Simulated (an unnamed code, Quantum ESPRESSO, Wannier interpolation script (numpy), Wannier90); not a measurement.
# ZrH: intrinsic spin Hall effect, part 2 of 3

Wanted: a Wannier model of ZrH with spin–orbit coupling and its spin Hall conductivity.

Quantum ESPRESSO and Wannier90; PBE, plane waves, spinors with spin–orbit coupling; Wannier interpolation.

So far. Step 2 (SCF on spinors): The run, held to time reversal, converged; its Fermi energy lies at 12.17 eV on this program's zero.

## Step 7: Check of the interpolation

Level of this step: PBE plane-wave DFT on spinors with spin-orbit coupling, PseudoDojo norm-conserving fully relativistic potentials; Wannier interpolation (Wannier90).

Before any sum the model is held against the path.

Input file w.win:

```
(the same file with)
geninterp = true
```

On the command line:

```console
> OMP_NUM_THREADS=1 postw90.x w > geninterp.out
```

Output:

```text
[excerpt: banners, tables of k-points and intermediate centres left out]
                                    SYSTEM
                                    ------
                              Lattice Vectors (Ang)
                    a_1    -1.643908   1.643908   2.504399
                    a_2     1.643908  -1.643908   2.504399
                    a_3     1.643908   1.643908  -2.504399
                   Unit Cell Volume:      27.07189  (Ang^3)
                        Reciprocal-Space Vectors (Ang^-1)
                    b_1    -0.000000   1.911051   1.254430
                    b_2     1.911051  -0.000000   1.254430
                    b_3     1.911051   1.911051  -0.000000
 *----------------------------------------------------------------------------*
 |   Site       Fractional Coordinate          Cartesian Coordinate (Ang)     |
 +----------------------------------------------------------------------------+
 | zr   1   0.00000   0.00000   0.00000   |    0.00000   0.00000   0.00000    |
 | h    1   0.75000   0.25000   0.50000   |    0.00000   1.64391   1.25220    |
 *----------------------------------------------------------------------------*
 *-------------------------------- POSTW90 -----------------------------------*
 |  Number of Wannier Functions               :                20             |
 |  Number of electrons per state             :                 1             |
 |  Scissor shift applied to conduction bands :             0.000             |
 |  Number of valence bands                   :       not defined             |
 |  Fermi energy (eV)                         :             0.000             |
 |  Output verbosity (1=low, 5=high)          :                 1             |
 |  Timing Level (1=low, 5=high)              :                 1             |
[... cut ...]
 *----------------------------------------------------------------------------*
 *----------------------------------------------------------------------------*
 *------------------------Generic Band Interpolation--------------------------*
 |  Compute Properties at given k-points      :                 T             |
 |  Calculate band gradients                  :                 F             |
 |  Write data into a single file             :                 T             |
 *----------------------------------------------------------------------------*
 *---------------------------------- K-MESH ----------------------------------*
 +----------------------------------------------------------------------------+
 |                    Distance to Nearest-Neighbour Shells                    |
 |                    ------------------------------------                    |
 |          Shell             Distance (Ang^-1)          Multiplicity         |
 |          -----             -----------------          ------------         |
 +----------------------------------------------------------------------------+
 | The b-vectors are chosen automatically                                     |
 | The following shells are used:                       1,  2                 |
 +----------------------------------------------------------------------------+
 |                        Shell   # Nearest-Neighbours                        |
 |                        -----   --------------------                        |
 |                          1               8                                 |
 |                          2               2                                 |
 +----------------------------------------------------------------------------+
 | Completeness relation is fully satisfied [Eq. (B1), PRB 56, 12847 (1997)]  |
 +----------------------------------------------------------------------------+
 |                  b_k Vectors (Ang^-1) and Weights (Ang^2)                  |
 |                  ----------------------------------------                  |
 |            No.         b_k(x)      b_k(y)      b_k(z)        w_b           |
 |            ---        --------------------------------     --------        |
 +----------------------------------------------------------------------------+
 |                           b_k Directions (Ang^-1)                          |
 |                           -----------------------                          |
 |            No.           x           y           z                         |
 |            ---        --------------------------------                     |
 +----------------------------------------------------------------------------+
 Reading restart information from file w.chk :
 written on   at 01:59:40 ... done
 *---------------------------------------------------------------------------*
 |                      Generic Band Interpolation routines                  |
 *---------------------------------------------------------------------------*
 |                                All done.                                  |
 *---------------------------------------------------------------------------*
 *===========================================================================*
 *===========================================================================*
 All done: postw90 exiting
```

Wannier model against the run's bands. The electronic bands at the labelled points (eV, zero at the Fermi level; # counts the bands kept):

```csv
point,#1,#2,#3,#4,#5,#6,#7,#8
Γ,-7.84,-7.84,0.17,0.17,0.79,0.79,0.84,0.84
X,-5.48,-5.48,-2.62,-2.62,0.71,0.71,4.19,4.19
P,-5.28,-5.20,-1.68,-1.68,-0.26,-0.23,1.66,1.66
N,-6.01,-6.01,-0.44,-0.44,0.23,0.23,0.95,0.95
Γ,-7.84,-7.84,0.17,0.17,0.79,0.79,0.84,0.84
M,-5.35,-5.35,-2.69,-2.69,0.00,0.00,4.43,4.43
```

The same for DFT:

```csv
point,#1,#2,#3,#4,#5,#6,#7,#8
Γ,-7.84,-7.84,0.17,0.17,0.79,0.79,0.84,0.84
X,-5.48,-5.48,-2.62,-2.62,0.71,0.71,4.19,4.19
P,-5.29,-5.21,-1.70,-1.70,-0.26,-0.23,1.70,1.71
N,-6.01,-6.01,-0.44,-0.44,0.23,0.23,0.95,0.95
Γ,-7.84,-7.84,0.17,0.17,0.79,0.79,0.84,0.84
M,-5.35,-5.35,-2.69,-2.69,0.00,0.00,4.43,4.43
```

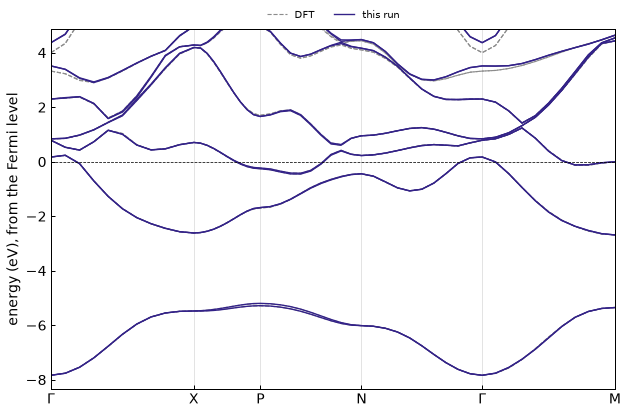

Electronic bands along the path; dashed: DFT.

Numbers from this step:

| Quantity | Value |
| --- | --- |
| miss along the path near the Fermi energy, r.m.s. | 0.0055 eV |
| miss along the path near the Fermi energy, largest | 0.0275 eV |

## Step 8: Interpolation on dense meshes

The spin Berry curvature peaks sharply where spin–orbit coupling splits states near the Fermi energy, so the sum is repeated on finer meshes, and a temperature smooths the occupation step.

A script takes Wannier90's subspace and gauge as they are, with no iterations of its own, and reads the exact spin matrices. Pairs of states closer than 0.02 eV are damped in the spin and orbital sums (the key broadening serves the optics alone). Meshes are rounded to multiples of the Wannier mesh, and the results are averaged over the point group, which imposes its zeros and equalities. The key l_leaves_out drops the listed p shells from the orbital operator. 

Input file berry.in:

```
seed = w
model = wannier90
reduce_mesh = true
fermi_energy = 12.16952
temperature = 300
threads = 4
electrons = 5
meshes = 36 36 36  78 78 78  120 120 120
outer_window = 4.13 43.36
frozen_window = 4.13 15.17
l_leaves_out = 2  # p shells of the metals
broadening = 0.1
plane = -0.5 -0.0 -0.5  1 0 0  0 0 1
plane_points = 61
node_window = 0.2
node_mesh = 14
```

On the command line:

```console
> python berry.py berry.in
```

Output:

```text
Wannier interpolation of Berry-phase quantities

 bands 42, functions 20, k-points 216 (6 6 6), neighbours 10
 states in the outer window: 36 to 40; frozen: 6 to 12
 subspace: Omega_I = 22.2164 A^2 [...]; least singular value of the projections 5.71e-02; [...]; share on the trial orbitals 0.9691
 total spread 26.8863 A^2
   n      centre (A)                     spread (A^2)
   1    0.0259    0.0084    0.9231     1.4850
   2    0.0284    0.0078    0.9232     1.4843
   3   -0.0080   -0.0282   -0.9233     1.4839
   4   -0.0083   -0.0243   -0.9233     1.4847
   5   -0.6616   -0.6533    0.0227     1.5136
   6   -0.6620   -0.6532    0.0227     1.5136
[...]
sums are averaged over 16 operations of the point group (8 with time reversal)
 Fermi level of the model for 5 electrons at 300 K: 12.1502 eV (-19 meV from the typed one)
 model ready after 6 s

 anomalous Hall conductivity at the Fermi level (S/cm)
   mesh            T = 0: yz          zx          xy    |  T: yz          zx          xy       seconds   points summed
   36   36   36          0.0         0.0         0.0  |         0.0         0.0         0.0       8.6     46656
   78   78   78          0.0         0.0         0.0  |         0.0         0.0         0.0       7.7     42336
  120  120  120          0.0         0.0         0.0  |         0.0         0.0         0.0      25.6    138456
 mesh 36 36 36: spin Hall z:xy x:yz y:zx     -55.9    -118.9    -116.1; orbital    3122.6    2332.0    2995.1; Nernst   0.000   0.000   0.000
 mesh 78 78 78: spin Hall z:xy x:yz y:zx     -56.3    -119.4    -115.6; orbital    3122.8    2331.9    2994.9; Nernst   0.000   0.000   0.000
 mesh 120 120 120: spin Hall z:xy x:yz y:zx     -56.2    -119.5    -115.6; orbital    3122.7    2331.9    2995.0; Nernst   0.000   0.000   0.000
 largest part removed by the averaging on the shifted mesh 36 36 36 (noise of model and mesh): ahc 0, shc 1, ohc 2

 at the Fermi level, T = 300 K: states below 5.000, density of states 1.446 /eV a cell
[...]
plasma energies xx yy zz (eV):    4.011    4.011    5.334
[...]
spin Hall conductivity ((hbar/e) S/cm); rows current, columns field
   x         0.0        0.0        0.0
             0.0        0.0     -119.5
             0.0      115.6        0.0
   y         0.0        0.0      119.5
             0.0        0.0        0.0
          -115.6        0.0        0.0
   z         0.0      -56.2        0.0
            56.2        0.0        0.0
             0.0        0.0        0.0
 orbital (atom-centred) Hall conductivity ((hbar/e) S/cm); rows current, columns field
   x         0.0        0.0        0.0
             0.0        0.0     2331.9
             0.0    -2995.0        0.0
   y         0.0        0.0    -2331.9
             0.0        0.0        0.0
          2995.0        0.0        0.0
   z         0.0     3122.7        0.0
         -3122.7        0.0        0.0
             0.0        0.0        0.0
 Berry curvature dipole D_ab:   0.0000  -0.0328   0.0000  -0.0328   0.0000   0.0000   0.0000   0.0000   0.0000

[...]
curvature map on 61 x 61 points: largest |Omega| x y z (A^2)       11.4       15.2        6.5

 touching points of neighbouring bands within 0.2 eV: 5 found (1 s; the search isn't exhaustive)
    k (fractional)              lower band  E-EF (eV)  Chern number
   0.0000   0.0000   0.0000        3       0.192 line or unresolved
   0.3333   0.3333  -0.3333        5      -0.068 line or unresolved
  -0.3333  -0.3333   0.3333        5      -0.068 line or unresolved
  -0.5000  -0.5000   0.5000        5       0.016 line or unresolved
  -0.4793  -0.4793   0.4791        5       0.010 line or unresolved

 done after 52 s
```

It took 52 s on 4 threads; peak memory 0.34 GiB; 3.1 min of CPU time.

The model follows the run's bands within 1.5 eV of the Fermi energy to 5.5 meV r.m.s. and 28 meV at worst, inside the 50 and 400 meV that were set as limits.

On the meshes from coarse to fine the spin Hall component z:xy at 300 K reads -56, -56 and -56 (hbar/e) S/cm. The last step changes it by under 1 %, so at the Fermi energy the sum has settled for this model.

T = 300 K, mesh [120, 120, 120]. Spin Hall conductivity against shift of the Fermi energy, zero at the neutral filling; values in (hbar/e) S/cm:

```csv
shift of the Fermi energy (eV),z:xy,x:yz,y:zx
-1.50,74.1,92.6,48.3
-1.25,89.4,106,57.3
-1.00,85.3,117,38.3
-0.75,44.9,89.5,50.8
-0.50,-112,-74.9,4.7
-0.25,-126,-118,-91.4
0.00,-56.2,-120,-116
0.25,-74.8,-188,-199
0.50,-344,-340,-357
0.75,-554,-408,-458
1.00,-523,-575,-657
1.25,-377,-175,-248
1.50,-78.3,-77.5,-142
```

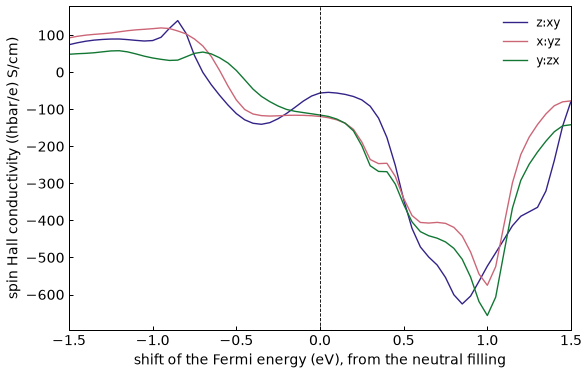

Spin Hall conductivity against shift of the Fermi energy.

The orbital current is built from atom-centred L of d and f shells and p of p-block atoms; its size, and at times its sign, hang on that choice and on the model.

T = 300 K, mesh [120, 120, 120]. The orbital Hall conductivity by shift of the Fermi energy, zero at the neutral filling; values in (hbar/e) S/cm:

```csv
shift of the Fermi energy (eV),z:xy,x:yz,y:zx
-1.4,1261,1240,1175
-1.2,1698,1588,1541
-1.0,2083,1959,1869
-0.8,2702,2306,1887
-0.6,2689,2419,1982
-0.4,2879,2328,2606
-0.2,3008,2181,2858
0.0,3123,2332,2995
0.2,3288,2642,3203
0.4,3538,3049,3520
0.6,3789,3377,3829
0.8,3922,3578,3908
1.0,4104,3649,3865
1.2,4152,3723,3891
1.4,3976,3683,4000
```

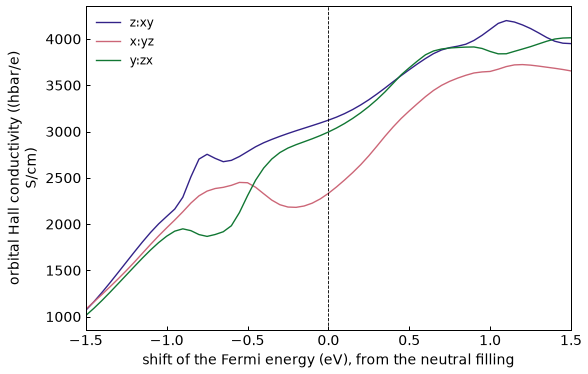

Orbital Hall conductivity against shift of the Fermi energy.

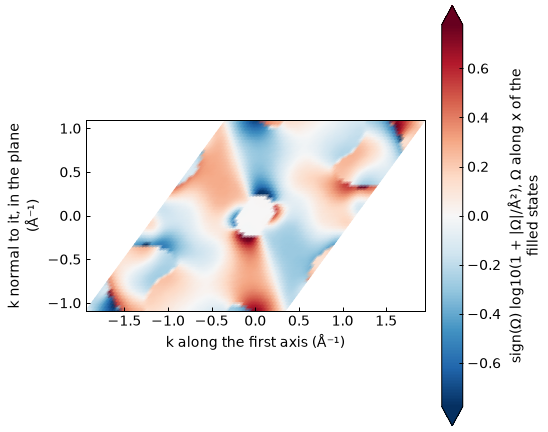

Sign(Ω) log10(1 + |Ω|/Å²), Ω along x of the filled states over k along [1.0, 0.0, 0.0] and k along [0.0, 0.0, 1.0].

Touching points found near the Fermi energy:

```csv
k1,k2,k3,lower band of the model,E - EF (eV),Chern number (0: line or unresolved)
0,0,0,3,0.192,0
0.3333,0.3333,-0.3333,5,-0.068,0
-0.3333,-0.3333,0.3333,5,-0.068,0
-0.5,-0.5,0.5,5,0.016,0
-0.4793,-0.4793,0.4791,5,0.01,0
```

Lorentzian half width 0.1 eV; sound only where both levels lie in the frozen window. The interband conductivity by photon energy:

```csv
photon energy (eV),Re xx = Re yy (S/cm),Re zz (S/cm)
0.000,289,258
0.500,516,634
1.000,1752,1738
1.500,4282,3438
2.000,6359,3904
2.500,7096,3960
3.000,4820,2762
3.500,4983,4326
4.000,4675,4542
4.500,5947,4204
5.000,3350,4551
5.500,2635,3785
6.000,3114,4330
```

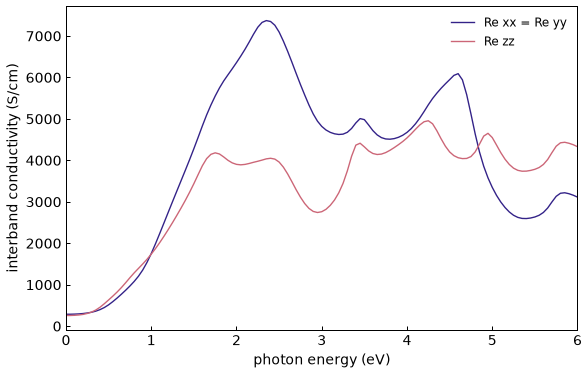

Interband conductivity, plotted against photon energy.

[end of part 2 of 3]

[Logs and program files are shortened in this print: banners, set-up blocks, solver, clock and traceback lines can be left out without a mark of their own.]

[Logs are printed without paths, hosts, clocks, repeated set-up lines and the standing remarks that a program may print on its own settings, such as how far it seeks lower states.]

[Hosts, paths, dates, database ids (printed as entryN), source tags and the programs' standing remarks are cut or masked in the printed files.]

[Where a cell is said to come from a database of computed structures, the database is the Materials Project.]

[Lattice constants of own cells that a recipe calls measured were typed without a cited source.]

[This study's Quantum ESPRESSO runs used version 7.5.]
